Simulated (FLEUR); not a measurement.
## E(M) of TiAu

Aim: the energy of TiAu as a function of its total spin moment.

Calculated with FLEUR MaX-R8.1; PBE; all-electron FLAPW, Dirac cores, scalar-relativistic bands.

**1. The starting structure**

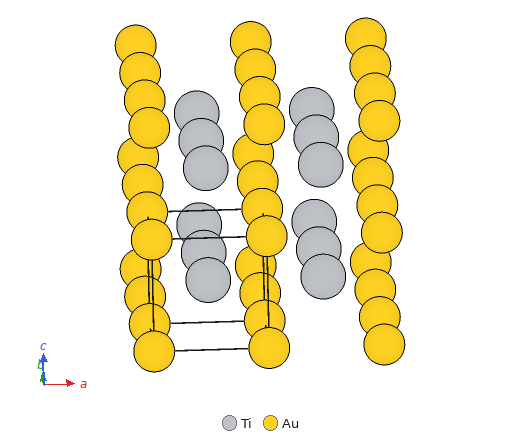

The starting structure, seen slightly off an axis (titanium light grey, gold yellow). 2×3×2 cells are drawn. Some periodic images of atoms are drawn too.

Structure file:

```cif
data_structure
_symmetry_space_group_name_H-M 'Pm-3m'
_symmetry_Int_Tables_number 221
_cell_length_a 3.2540
_cell_length_b 3.2540
_cell_length_c 3.2540
_cell_angle_alpha 90.000
_cell_angle_beta 90.000
_cell_angle_gamma 90.000
_cell_volume 34.46
loop_
_atom_site_label
_atom_site_type_symbol
_atom_site_symmetry_multiplicity
_atom_site_Wyckoff_symbol
_atom_site_fract_x
_atom_site_fract_y
_atom_site_fract_z
_atom_site_occupancy
Ti1 Ti 1 b 0.50000 0.50000 0.50000 1
Au1 Au 1 a 0.00000 0.00000 0.00000 1
```

**2. The free run**

The free run tells which range of moments is worth scanning.

inpgen writes inp.xml from crystal.txt; cutoffs, mixing, functional, smearing and local orbitals are then set in the file. The k list default-1 (kpts.xml, not shown) is a Γ-centred 10×10×10 mesh; where the ranks do not divide the number of points, some are split in two of half the weight.

File inp.xml:

```
<?xml version="1.0" encoding="UTF-8" standalone="no"?>
<fleurInput fleurInputVersion="0.39">
   <comment>
      TiAu
   </comment>
   <calculationSetup>
      <cutoffs Kmax="3.6" Gmax="10.8" GmaxXC="10.8" numbands="0"/>
      <scfLoop itmax="120" minDistance="0.00002" maxIterBroyd="15" imix="Anderson" alpha="0.05" precondParam="0.0" spinf="2.0" sdNocoIR="T"/>
      <coreElectrons ctail="T" frcor="F" kcrel="0" coretail_lmax="0"/>
      <xcFunctional name="pbe" relativisticCorrections="F"/>
      <magnetism jspins="2"/>
      <soc l_soc="F" theta="0.0" phi="0.0" spav="F"/>
      <expertModes spex="0" secvar="F"/>
      <geometryOptimization l_f="F" forcealpha="1.0" forcemix="BFGS" epsdisp="0.00001" epsforce="0.00001"/>
      <ldaU l_linMix="F" mixParam="0.05" spinf="1.0"/>
   </calculationSetup>
   <cell>
      <bzIntegration valenceElectrons="29.0" mode="hist" fermiSmearingEnergy="0.00183747">
         <kPointListSelection listName="default-1"/>
         <xi:include xmlns:xi="http://www.w3.org/2001/XInclude" href="kpts.xml"> </xi:include>
      </bzIntegration>
      <xi:include xmlns:xi="http://www.w3.org/2001/XInclude" href="sym.xml"> </xi:include>
      <bulkLattice scale="1.0">
         <bravaisMatrix>
            <row-1>    6.1491688094483994     0.0000000000000000     0.0000000000000000</row-1>
            <row-2>    0.0000000000000000     6.1491688094483994     0.0000000000000000</row-2>
            <row-3>    0.0000000000000000     0.0000000000000000     6.1491688094483994</row-3>
         </bravaisMatrix>
      </bulkLattice>
   </cell>
   <atomSpecies>
      <species name="Titanium (1.001" element="Ti" atomicNumber="22">
         <mtSphere radius="2.6" gridPoints="859" logIncrement="0.014"/>
         <atomicCutoffs lmax="10" lnonsphr="8"/>
         <electronConfig flipSpins="F">
            <coreConfig>(1s1/2) (2s1/2) (2p1/2) (2p3/2)</coreConfig>
            <valenceConfig>(3s1/2) (3p1/2) (3p3/2) (4s1/2) (3d3/2) (3d5/2)</valenceConfig>
            <stateOccupation state="(3d3/2)" spinUp="0.4" spinDown="0.4"/>
            <stateOccupation state="(3d5/2)" spinUp="1.1005" spinDown="0.0995"/>
         </electronConfig>
         <energyParameters s="4" p="4" d="3" f="4"/>
         <lo type="SCLO" l="0" n="3" eDeriv="0"/>
         <lo type="SCLO" l="1" n="3" eDeriv="0"/>
      </species>
      <species name="Gold (Au)" element="Au" atomicNumber="79">
         <mtSphere radius="2.6" gridPoints="859" logIncrement="0.016"/>
         <atomicCutoffs lmax="10" lnonsphr="8"/>
         <electronConfig flipSpins="F">
            <coreConfig>(1s1/2) (2s1/2) (2p1/2) (2p3/2) (3s1/2) (3p1/2) (3p3/2) (4s1/2) (3d3/2) (3d5/2) (4p1/2) (4p3/2) (5s1/2) (4d3/2) (4d5/2) (4f5/2) (4f7/2)</coreConfig>
            <valenceConfig>(5p1/2) (5p3/2) (6s1/2) (5d3/2) (5d5/2)</valenceConfig>
            <stateOccupation state="(6s1/2)" spinUp="0.500000" spinDown="0.500000"/>
         </electronConfig>
         <energyParameters s="6" p="6" d="5" f="5"/>
         <lo type="SCLO" l="1" n="5" eDeriv="0"/>
      </species>
   </atomSpecies>
   <atomGroups>
      <atomGroup species="Titanium (1.001">
         <relPos label="                   1">1.000/2.000 1.000/2.000 1.000/2.000</relPos>
         <force calculate="T" relaxXYZ="TTT"/>
      </atomGroup>
      <atomGroup species="Gold (Au)">
         <relPos label="                   2">.0000000000 .0000000000 .0000000000</relPos>
         <force calculate="T" relaxXYZ="TTT"/>
      </atomGroup>
   </atomGroups>
   <output dos="F" band="F" slice="F">
      <bandDOS minEnergy="-.5*Htr" maxEnergy="0.5*Htr" sigma="0.015" storeEVData="T"/>
      <plotting iplot="0" polar="F">
         <plot TwoD="T" vec1="  1.0  0.0  0.0" vec2="  0.0  1.0  0.0" vec3="  0.0  0.0  1.0" zero="  0.0  0.0  0.0" file="plot"/>
      </plotting>
      <moessbauerParams electricFieldGradient="F" isomerShift="F" coreHyperfine="F" valenceHyperfine="F"/>
   </output>
</fleurInput>
```

File crystal.txt:

```
TiAu
&input film=F cartesian=F /
3.25400000000  0.00000000000  0.00000000000
0.00000000000  3.25400000000  0.00000000000
0.00000000000  0.00000000000  3.25400000000
1.8897261246
1.0 1.0 1.0

2
22 0.50000000000  0.50000000000  0.50000000000 : 1.001
79 0.00000000000  0.00000000000  0.00000000000

&kpt div1=10 div2=10 div3=10 gamma=T /
```

Started as:

```sh
OMP_NUM_THREADS=1 inpgen -f crystal.txt > inpgen.log  # inp.xml is then edited as shown
OMP_NUM_THREADS=1 mpirun -n 4 fleur_MPI > fleur.log
```

The program printed:

```text
Welcome to FLEUR        (www.flapw.de)
      MaX-Release 8.1          (www.max-centre.eu)

 ========== k-point set info ==========
 Selected k-point list: default-1
 k-point list type: mesh
 10 x 10 x 10
 Number of k points: 56

 ------------Calculation Setup---------------------------
 Number of MPI-tasks      :            4
 Number of PE/node        :            4
 Number of OMP-threads    :            1
 k-points in parallel     :            4
 pe's per k-point         :            1
 No of k-point loops      :           14
 Eigenvalue solver        :       lapack
 Number of basis functions:          205
 Approximate size of matrices (H+S) per k-point:         0.001 GB
 --------------------------------------------------------
 Iteration:     1   Distance:      20.18371249 me/bohr^3
 Iteration:     2   Distance:      15.84083844 me/bohr^3
 Iteration:     3   Distance:       8.10093268 me/bohr^3
 Iteration:     4   Distance:       5.53306406 me/bohr^3
 Iteration:     5   Distance:       3.47790157 me/bohr^3
 Iteration:     6   Distance:       2.86565436 me/bohr^3
 Iteration:     7   Distance:       2.24038588 me/bohr^3
 Iteration:     8   Distance:       0.86230432 me/bohr^3
 Iteration:     9   Distance:       0.71737898 me/bohr^3
 Iteration:    10   Distance:       0.54274555 me/bohr^3
 Iteration:    11   Distance:       0.44710460 me/bohr^3
 Iteration:    12   Distance:       0.30035969 me/bohr^3
 Iteration:    13   Distance:       0.24105615 me/bohr^3
 Iteration:    14   Distance:       0.16842832 me/bohr^3
 Iteration:    15   Distance:       0.05440350 me/bohr^3
 Iteration:    16   Distance:       0.05446805 me/bohr^3
 Iteration:    17   Distance:       0.05369205 me/bohr^3
 Iteration:    18   Distance:       0.02120002 me/bohr^3
 Iteration:    19   Distance:       0.01114013 me/bohr^3
 Iteration:    20   Distance:       0.02212978 me/bohr^3
 Iteration:    21   Distance:       0.00946821 me/bohr^3
 Iteration:    22   Distance:       0.00546068 me/bohr^3
 Iteration:    23   Distance:       0.00224406 me/bohr^3
 Iteration:    24   Distance:       0.00034089 me/bohr^3
 Iteration:    25   Distance:       0.00015133 me/bohr^3
 Iteration:    26   Distance:       0.00007720 me/bohr^3
 Iteration:    27   Distance:       0.00000872 me/bohr^3

 ********************************************************************
 Run finished successfully
 Stop message:
   all done
 ********************************************************************

--- out.xml (last complete iteration) ---
<iteration numberForCurrentRun="   27" overallNumber="   27">
         [... left out ...]
         <bandgap value="0.0105659695" units="eV"/>
         <sumValenceSingleParticleEnergies value="-16.0040265745" units="Htr"/>
         <FermiEnergy value="0.3667263976" units="Htr"/>
         <valenceDensity>
            <mtCharges spin="1">
               <mtCharge atomType="1" total="5.7449538" s="1.1506498" p="3.1649882" d="1.4025877" f="0.0196397"/>
               <mtCharge atomType="2" total="7.9941394" s="0.3721252" p="3.2406142" d="4.3639588" f="0.0136962"/>
            </mtCharges>
            <mtCharges spin="2">
               <mtCharge atomType="1" total="4.9416406" s="1.1430550" p="3.1372360" d="0.6359307" f="0.0187012"/>
               <mtCharge atomType="2" total="7.8962098" s="0.3811165" p="3.2178353" d="4.2881615" f="0.0068353"/>
            </mtCharges>
            <spinDependentCharge spin="1" total="15.0280645" interstitial="1.2889712" mtSpheres="13.7390932"/>
            <spinDependentCharge spin="2" total="13.9719355" interstitial="1.1340851" mtSpheres="12.8378504"/>
            <totalCharge value="29.0000000000"/>
         </valenceDensity>
         [... left out ...]
         <allElectronCharges>
            <spinDependentCharge spin="1" total="51.0280645" interstitial="1.2891517" mtSpheres="49.7389128"/>
            <spinDependentCharge spin="2" total="49.9719355" interstitial="1.1342659" mtSpheres="48.8376696"/>
            <totalCharge value="100.9999999871"/>
         </allElectronCharges>
         <magneticMomentsInMTSpheres units="muBohr">
            <globalMagMoment atomType="1" vec="0.00000   0.00000   0.80331"/>
            <localMagMoment atomType="1" vec="0.00000   0.00000   0.80331"/>
            <globalMagMoment atomType="2" vec="0.00000   0.00000   0.09793"/>
            <localMagMoment atomType="2" vec="0.00000   0.00000   0.09793"/>
         </magneticMomentsInMTSpheres>
         <moessbauerParams unitsHFF="kG" unitsIS="e/bohr^3" unitsEFG="Htr/bohr^2">
         </moessbauerParams>
         <totalEnergy value="   -19901.7623724377" units="Htr">
            <sumOfEigenvalues value="   -12211.2698158478">
               <coreElectrons value="-12195.2657892733"/>
               <valenceElectrons value="-16.0040265745"/>
            </sumOfEigenvalues>
            <densityCoulombPotentialIntegral value="-34428.8455726053"/>
            <densityEffectivePotentialIntegral value="-34961.8633192615"/>
            <chargeDenXCDenIntegral value="-407.6996712903"/>
            <FockExchangeEnergyValence value="0.0000000000"/>
            <FockExchangeEnergyCore value="0.0000000000"/>
            <atomTypeDependentContributions atomType="1">
               <electronNucleiInteractionDifferentMTs value="1012.0735975130"/>
               <MadelungTerm value="-9.2601895077"/>
            </atomTypeDependentContributions>
            <atomTypeDependentContributions atomType="2">
               <electronNucleiInteractionDifferentMTs value="23977.7805459161"/>
               <MadelungTerm value="-31.1190853217"/>
            </atomTypeDependentContributions>
            <tkbTimesEntropy value="0.0007622698"/>
            <freeEnergy value="-19901.7631347075"/>
            <extrapolationTo0K value="-19901.7627535726"/>
         </totalEnergy>
         <densityConvergence units="me/bohr^3">
            <chargeDensity spin="1" distance="0.0000064648"/>
            <chargeDensity spin="2" distance="0.0000034833"/>
            <overallChargeDensity distance="0.0000056427"/>
            <spinDensity distance="0.0000087186"/>
         </densityConvergence>
      </iteration>
```

It took 19 s on 4 MPI ranks of AMD EPYC 9R14 (Zen 4), shared host; peak memory 0.27 GiB; 74 s of CPU time.

Spin moment in the muffin-tin sphere by atom:

```tsv
atom	spin moment in the muffin-tin sphere (μB)
Ti1	0.803
Au2	0.098
```

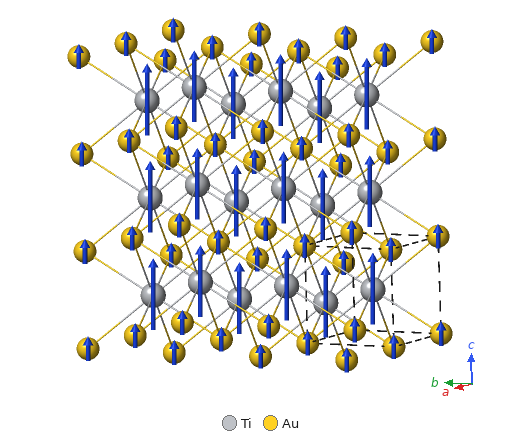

Spin moment in the muffin-tin sphere as arrows, the longest 0.803 μB. Up and down stand for the sign. Arrows give size and sign along the axis of quantisation, drawn up and down the page. Each arrow also spans its atom, so small moments look longer than they are. 2×3×3 cells are drawn. Some periodic images of atoms are drawn too.

Read from the output:

```
free energy                                                       : -541554.5636 eV
program's band gap on this mesh (in a metal only a level spacing) : 0.01057 eV
magnetization                                                     : 1.056 μB
final state                                                       : ferromagnetic
```

After 27 cycles the largest moment stands at 0.803 μB.

**3. No spin polarisation**

inp.xml, as its differences from that of step 2:

```diff
@@ -10,3 +10,3 @@
       <xcFunctional name="pbe" relativisticCorrections="F"/>
-      <magnetism jspins="2"/>
+      <magnetism jspins="1"/>
       <soc l_soc="F" theta="0.0" phi="0.0" spav="F"/>
@@ -31,3 +31,3 @@
    <atomSpecies>
-      <species name="Titanium (1.001" element="Ti" atomicNumber="22">
+      <species name="Titanium (Ti)" element="Ti" atomicNumber="22">
          <mtSphere radius="2.6" gridPoints="859" logIncrement="0.014"/>
@@ -37,4 +37,4 @@
             <valenceConfig>(3s1/2) (3p1/2) (3p3/2) (4s1/2) (3d3/2) (3d5/2)</valenceConfig>
-            <stateOccupation state="(3d3/2)" spinUp="0.4" spinDown="0.4"/>
-            <stateOccupation state="(3d5/2)" spinUp="1.1005" spinDown="0.0995"/>
+            <stateOccupation state="(3d3/2)" spinUp="0.400000" spinDown="0.400000"/>
+            <stateOccupation state="(3d5/2)" spinUp="0.600000" spinDown="0.600000"/>
          </electronConfig>
@@ -57,3 +57,3 @@
    <atomGroups>
-      <atomGroup species="Titanium (1.001">
+      <atomGroup species="Titanium (Ti)">
          <relPos label="                   1">1.000/2.000 1.000/2.000 1.000/2.000</relPos>
```

crystal.txt, as its differences from that of step 2:

```diff
@@ -9,3 +9,3 @@
 2
-22 0.50000000000  0.50000000000  0.50000000000 : 1.001
+22 0.50000000000  0.50000000000  0.50000000000
 79 0.00000000000  0.00000000000  0.00000000000
```

The program printed:

```text
[banner, memory and clock lines left out]
Welcome to FLEUR        (www.flapw.de)
      MaX-Release 8.1          (www.max-centre.eu)

 ========== k-point set info ==========
 Selected k-point list: default-1
 k-point list type: mesh
 10 x 10 x 10
 Number of k points: 56

 [... set-up left out ...]
 Iteration:     1   Distance:      21.36603693 me/bohr^3
 Iteration:     2   Distance:      16.97260291 me/bohr^3
 Iteration:     3   Distance:       8.57601035 me/bohr^3
 Iteration:     4   Distance:       6.11379026 me/bohr^3
 Iteration:     5   Distance:       3.97810773 me/bohr^3
 Iteration:     6   Distance:       2.78924050 me/bohr^3
 Iteration:     7   Distance:       1.66189838 me/bohr^3
 Iteration:     8   Distance:       0.84262633 me/bohr^3
[... lines left out ...]
 Iteration:    14   Distance:       0.00042233 me/bohr^3
 Iteration:    15   Distance:       0.00011260 me/bohr^3
 Iteration:    16   Distance:       0.00010062 me/bohr^3
 Iteration:    17   Distance:       0.00004612 me/bohr^3
 Iteration:    18   Distance:       0.00002791 me/bohr^3
 Iteration:    19   Distance:       0.00001199 me/bohr^3

 ********************************************************************
 Run finished successfully
 Stop message:
   all done
 ********************************************************************

--- out.xml (last complete iteration) ---
<iteration numberForCurrentRun="   19" overallNumber="   19">
         [... left out ...]
         <bandgap value="0.0240454971" units="eV"/>
         <sumValenceSingleParticleEnergies value="-16.0409971362" units="Htr"/>
         <FermiEnergy value="0.3664565902" units="Htr"/>
         [... left out ...]
         <totalEnergy value="   -19901.7613143617" units="Htr">
            <sumOfEigenvalues value="   -12211.4408114287">
               <coreElectrons value="-12195.3998142924"/>
               <valenceElectrons value="-16.0409971362"/>
            </sumOfEigenvalues>
         [... left out ...]
            <freeEnergy value="-19901.7623823033"/>
            <extrapolationTo0K value="-19901.7618483325"/>
         </totalEnergy>
         <densityConvergence units="me/bohr^3">
            <chargeDensity spin="1" distance="0.0000119923"/>
         </densityConvergence>
      </iteration>
```

Wall time 9.9 s (4 MPI ranks); peak memory 0.24 GiB; 38 s of CPU time.

Read from the output:

- free energy: -541554.5432 eV
- program's band gap on this mesh (in a metal only a level spacing): 0.02405 eV
- final state: non-magnetic (no spin polarisation)

Its energy lies +20.5 meV a cell from the free run's.

**4. Moment fixed at 1.035 μB**

Two Fermi energies hold the total moment; the run starts from the free run's density.

inp.xml, as its differences from that of step 3:

```diff
@@ -10,3 +10,3 @@
       <xcFunctional name="pbe" relativisticCorrections="F"/>
-      <magnetism jspins="1"/>
+      <magnetism jspins="2" fixed_moment="1.035"/>
       <soc l_soc="F" theta="0.0" phi="0.0" spav="F"/>
@@ -31,3 +31,3 @@
    <atomSpecies>
-      <species name="Titanium (Ti)" element="Ti" atomicNumber="22">
+      <species name="Titanium (1.001" element="Ti" atomicNumber="22">
          <mtSphere radius="2.6" gridPoints="859" logIncrement="0.014"/>
@@ -37,4 +37,4 @@
             <valenceConfig>(3s1/2) (3p1/2) (3p3/2) (4s1/2) (3d3/2) (3d5/2)</valenceConfig>
-            <stateOccupation state="(3d3/2)" spinUp="0.400000" spinDown="0.400000"/>
-            <stateOccupation state="(3d5/2)" spinUp="0.600000" spinDown="0.600000"/>
+            <stateOccupation state="(3d3/2)" spinUp="0.4" spinDown="0.4"/>
+            <stateOccupation state="(3d5/2)" spinUp="1.1005" spinDown="0.0995"/>
          </electronConfig>
@@ -57,3 +57,3 @@
    <atomGroups>
-      <atomGroup species="Titanium (Ti)">
+      <atomGroup species="Titanium (1.001">
          <relPos label="                   1">1.000/2.000 1.000/2.000 1.000/2.000</relPos>
```

Started as:

```sh
OMP_NUM_THREADS=1 mpirun -n 4 fleur_MPI > fleur.log
```

The program printed:

```text
[banner, memory and clock lines left out]
Welcome to FLEUR        (www.flapw.de)
      MaX-Release 8.1          (www.max-centre.eu)

 ========== k-point set info ==========
 Selected k-point list: default-1
 k-point list type: mesh
 10 x 10 x 10
 Number of k points: 56

 [... set-up left out ...]
 Iteration:     1   Distance:       0.17372904 me/bohr^3
 Iteration:     2   Distance:       0.16494849 me/bohr^3
 Iteration:     3   Distance:       0.05727560 me/bohr^3
 Iteration:     4   Distance:       0.01602915 me/bohr^3
 Iteration:     5   Distance:       0.01091277 me/bohr^3
 Iteration:     6   Distance:       0.01008011 me/bohr^3
 Iteration:     7   Distance:       0.00163280 me/bohr^3
 Iteration:     8   Distance:       0.00111631 me/bohr^3
 Iteration:     9   Distance:       0.00154781 me/bohr^3
 Iteration:    10   Distance:       0.00036685 me/bohr^3
 Iteration:    11   Distance:       0.00010400 me/bohr^3
 Iteration:    12   Distance:       0.00010832 me/bohr^3
 Iteration:    13   Distance:       0.00001322 me/bohr^3

 ********************************************************************
 Run finished successfully
 Stop message:
   all done
 ********************************************************************

--- out.xml (last complete iteration) ---
<iteration numberForCurrentRun="   13" overallNumber="   40">
         [... left out ...]
         <bandgap value="0.0346155081" units="eV"/>
         <sumValenceSingleParticleEnergies value="-7.8933557594" units="Htr"/>
         <bandgap value="0.0138503118" units="eV"/>
         <sumValenceSingleParticleEnergies value="-16.0051364250" units="Htr"/>
         <FermiEnergy value="0.3667552319" units="Htr"/>
         <FixedTotalMoment fermiEnergyUp="0.3665088082" fermiEnergyDown="0.3667552319" units="Htr"/>
         [... left out ...]
         <magneticMomentsInMTSpheres units="muBohr">
            <globalMagMoment atomType="1" vec="0.00000   0.00000   0.78811"/>
            <globalMagMoment atomType="2" vec="0.00000   0.00000   0.09557"/>
         </magneticMomentsInMTSpheres>
         [... left out ...]
         <totalEnergy value="   -19901.7623579981" units="Htr">
            <sumOfEigenvalues value="   -12211.2727452875">
               <coreElectrons value="-12195.2676088625"/>
               <valenceElectrons value="-16.0051364250"/>
            </sumOfEigenvalues>
         [... left out ...]
            <freeEnergy value="-19901.7631350197"/>
            <extrapolationTo0K value="-19901.7627465089"/>
         </totalEnergy>
         <densityConvergence units="me/bohr^3">
            <chargeDensity spin="1" distance="0.0000105339"/>
            <chargeDensity spin="2" distance="0.0000051524"/>
            <overallChargeDensity distance="0.0000100062"/>
            <spinDensity distance="0.0000132248"/>
         </densityConvergence>
      </iteration>
```

Run time: 9.8 s. Hardware: 4 MPI ranks; peak memory 0.26 GiB.

Numbers from this step:

* magnetization: 1.035 μB

Its energy lies -0.0 meV a cell from the free run's.

(Part 1 of 2 ends here.)

[Logs and program files are shortened in this print: banners, set-up blocks, solver, clock and traceback lines can be left out without a mark of their own.]

[Logs are printed without paths, hosts, clocks, repeated set-up lines and the standing remarks that a program may print on its own settings, such as how far it seeks lower states.]

[Hosts, paths, dates, database ids (printed as entryN), source tags and the programs' standing remarks are cut or masked in the printed files.]

[Where a cell is said to come from a database of computed structures, the database is the Materials Project.]
